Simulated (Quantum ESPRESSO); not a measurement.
# Infrared spectrum of CaSiO₃ from first principles

CaSiO₃ (space group Pm3̄m, No. 221), a = 3.529 Å. The modes were computed with LDA in Quantum ESPRESSO (a plane-wave cutoff of 1143 eV and 6 × 6 × 6 k-points), at the computed lattice constants. Each line is drawn with a width of 8 cm⁻¹, chosen for the plot; the lines are those of transverse modes, and the longitudinal ones of polar modes lie higher.

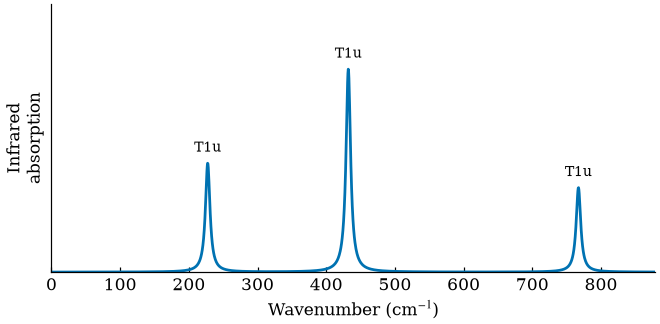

## Read from the plot

1. At which wavenumber is the strongest infrared line?
2. How many lines does the infrared spectrum show, counting those above 3 % of the strongest?

## Answers

1. 432.1 cm⁻¹.
2. Three, although there are 12 optical modes at the zone centre.

The structure is taken as given: this run doesn't tell whether it is the form that the compound takes at room conditions.

Wall times in the study that this comes from, which may hold more runs than are used here (LDA, CaSiO3, 5 atoms, k-mesh 6×6×6, cutoff 84 Ry), on shared hosts:

| program | run | hardware | wall time |
| --- | --- | --- | --- |
| Quantum ESPRESSO's pw.x | SCF | 4 MPI ranks of Arm Neoverse V1 | 11 s |
| Quantum ESPRESSO's ph.x | phonons by linear response | 4 MPI ranks of Arm Neoverse V1 | 10 min |
| Quantum ESPRESSO's dynmat.x | zone-centre modes, IR and Raman | 1 thread of Arm Neoverse V1 | 0.45 s |

Each time is that of one step. Some steps read the files of earlier runs, which need not all be listed here.

[This study's Quantum ESPRESSO runs used a patched development version (8.0dev).]
